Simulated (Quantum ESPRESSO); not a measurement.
# Monolayer GeSe, strain +4 %: surface electronic structure, part 5 of 5

Aim: the bands that angle-resolved photoemission would see on monolayer GeSe, strain +4 %, and the vacuum level.

Quantum ESPRESSO 7.5; DFT, PBEsol, plane waves, ultrasoft GBRV pseudopotentials, scalar-relativistic.

So far, gap on the k-mesh (eV): step 2 (relaxation) 1.54; step 3 (self-consistent run) 1.54.

### Step 6. Bands by layer (continued)

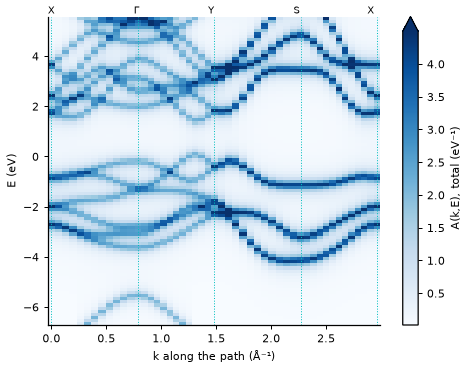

A(k,E), total over k along the path and E. Zero: valence-band maximum.

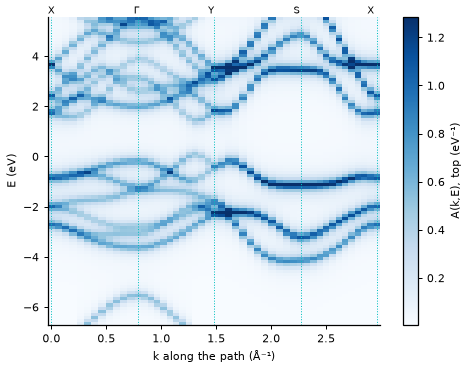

A(k,E), top over k along the path and E. Zero: valence-band maximum.

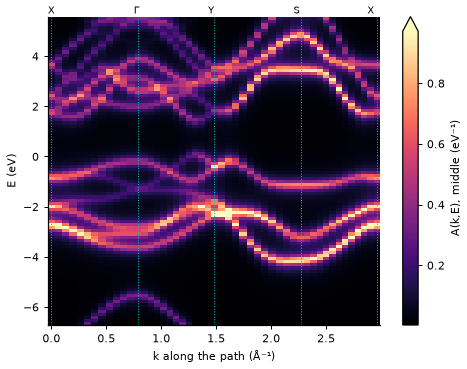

A(k,E), middle over k along the path and E. Zero: valence-band maximum.

Peaks of A(k,E) at the labelled points: for each region the eleven nearest the zero at most, each over 6 % of that point's highest, and the highest may be left out; weight and spread sum the levels within three half widths or 0.3 eV, so near peaks share levels. Peaks of the spectral function, the first 40 of 84 rows:

```csv
point,weight on,E (eV),A (1/eV),weight near the peak,rms spread of levels (eV)
X,total,-2.74,4.441,2,0
X,total,-1.98,4.488,2,0
X,total,-0.84,4.37,2,0
X,total,1.74,4.487,2,0
X,total,2.42,4.53,2,0
X,total,3.64,4.338,2,0
X,top,-2.74,0.985,0.442,0
X,top,-1.98,1.02,0.453,0
X,top,-0.84,1.145,0.526,0
X,top,1.74,1.103,0.491,0
X,top,2.42,1.088,0.478,0
X,top,3.64,1.293,0.599,0
X,middle,-2.74,1.173,0.534,0
X,middle,-1.98,0.94,0.416,0
X,middle,-0.84,0.802,0.366,0
X,middle,1.74,0.63,0.281,0
X,middle,2.42,0.623,0.275,0
X,middle,3.64,0.57,0.263,0
Γ,total,-3.62,2.358,1,0
Γ,total,-3.04,2.798,2,0.139
Γ,total,-2.8,2.752,2,0.139
Γ,total,-1.3,3.698,2,0.064
Γ,total,-0.2,2.248,1,0
Γ,total,1.98,2.329,1,0
Γ,total,2.62,2.478,1,0
Γ,total,3.12,2.467,1,0
Γ,total,3.9,2.418,1,0
Γ,total,4.54,2.484,1,0
Γ,total,5.22,3.145,3,0.146
Γ,top,-3.64,0.692,0.304,0
Γ,top,-3.06,0.543,0.369,0.139
Γ,top,-2.8,0.512,0.369,0.139
Γ,top,-1.3,0.946,0.51,0.063
Γ,top,-0.2,0.726,0.327,0
Γ,top,1.98,0.72,0.319,0
Γ,top,2.62,0.481,0.184,0
Γ,top,3.12,0.536,0.219,0
Γ,top,3.9,0.458,0.185,0
Γ,top,4.54,0.531,0.213,0
Γ,top,5.22,0.728,0.678,0.149
```

States with weight above 0.08 nearest the zero at X of the zone, within the window kept, -6.9 to 5.5 eV (levels that the program groups as degenerate share a row):

```
E (eV)  weight, total  weight, top  weight, middle
 -2.74           2.00         0.44            0.53
 -1.98           2.00         0.45            0.42
 -0.84           2.00         0.53            0.37
  1.75           2.00         0.49            0.28
  2.42           2.00         0.48            0.28
  3.65           2.00         0.60            0.26
```

States with weight above 0.08 nearest the zero at Γ of the zone, within the window kept, -6.9 to 5.5 eV (levels that the program groups as degenerate share a row):

```csv
E (eV),"weight, total","weight, top","weight, middle"
-3.63,1.00,0.30,0.23
-3.06,1.00,0.19,0.24
-2.78,1.00,0.18,0.20
-1.37,1.00,0.24,0.08
-1.24,1.00,0.27,0.08
-0.20,1.00,0.33,0.20
1.99,1.00,0.32,0.16
2.61,1.00,0.18,0.23
3.12,1.00,0.22,0.17
3.90,1.00,0.18,0.21
```

States with weight above 0.08 nearest the zero at Y of the zone, within the window kept, -6.9 to 5.5 eV (levels that the program groups as degenerate share a row):

```csv
E (eV),"weight, total","weight, top","weight, middle"
-2.28,2.00,0.60,0.54
-1.79,2.00,0.40,0.32
-0.39,2.00,0.41,0.44
1.82,2.00,0.53,0.19
3.05,2.00,0.46,0.28
3.52,2.00,0.61,0.28
```

States with weight above 0.08 nearest the zero at S of the zone, within the window kept, -6.9 to 5.5 eV (levels that the program groups as degenerate share a row):

| E (eV) | weight, total | weight, top | weight, middle |
| --- | --- | --- | --- |
| -4.15 | 2.00 | 0.39 | 0.45 |
| -3.21 | 2.00 | 0.50 | 0.30 |
| -1.16 | 2.00 | 0.66 | 0.35 |
| 3.46 | 2.00 | 0.57 | 0.44 |
| 4.84 | 2.00 | 0.40 | 0.41 |

### Step 7. Summary of results

```json
{
 "ionisation potential": "4.99 eV",
 "electron affinity (Kohn–Sham)": "3.62 eV"
}
```

What this shows: The valence top of monolayer GeSe, strain +4 % lies 4.99 eV below the vacuum and the lowest empty level 3.62 eV. The gap on the path is direct at a point between Γ and Y. At 21.2 eV the valence spectrum has its highest listed peaks within 10.8 eV at 0.6 eV (Se 4p), 2.2 eV (Se 4p) and 3.0 eV (Se 4p). At 1486.7 eV the valence spectrum has its highest listed peaks within 13 eV at 0.6 eV (Se 4p), 2.2 eV (Se 4p), 3.0 eV (Se 4p), 7.6 eV (Ge 4s) and 12.6 eV (Se 4s). The shell named is the one with most of the intensity, cross sections included, not always the one with most states there. In the main run, from 1486.7 eV towards hard X-rays the Se 4s share grows by 30 points, as its cross section falls more slowly with photon energy than those of the shells it gains on. The strain counts from the parent's lattice, not from this functional's own. Where the k-mesh misses a band edge that the path finds, ionisation potential and affinity are moved to the path's edges (step: bands potential). Semilocal functionals put filled localised shells such as Ge 3d too near the top of the filled states. The affinity uses the Kohn–Sham gap, which is too small, so the true affinity is lower and the true ionisation potential usually higher.

Wall times in the study that this comes from, which may hold more runs than are used here (GeSe, 4 atoms, cutoff 544.2 eV), on shared hosts:

| program | run | level | k-mesh | hardware | wall time |
| --- | --- | --- | --- | --- | --- |
| Quantum ESPRESSO's pw.x | relaxation of atoms | PBEsol+D3(BJ) | 6×6×1 | 4 MPI ranks of Arm Neoverse V1 | 5.8 min |
| Quantum ESPRESSO's pw.x | SCF | PBEsol | 8×6×1 | 4 MPI ranks of Arm Neoverse V1 | 40 s |
| Quantum ESPRESSO's pp.x and average.x | post-processing | PBEsol | 8×6×1 | 1 thread of Arm Neoverse V1 | 2.3 s |
| Quantum ESPRESSO's projwfc.x | projections | PBEsol | 8×6×1 | 4 MPI ranks of Arm Neoverse V1 | 1.3 s |
| Quantum ESPRESSO's pw.x | bands at fixed density | PBEsol | – | 4 MPI ranks of Arm Neoverse V1 | 78 s |

Each time is that of one step. Some steps read the files of earlier runs, which need not all be listed here.

[Logs are printed without paths, hosts, clocks, repeated set-up lines and the standing remarks that a program may print on its own settings, such as how far it seeks lower states.]

[Hosts, paths, dates, database ids (printed as entryN), source tags and the programs' standing remarks are cut or masked in the printed files.]

[Maps of the electrostatic potential energy from the unnamed code leave out the sawtooth potential of an applied field or a dipole correction, so their vacuum need not be flat; work functions include it.]
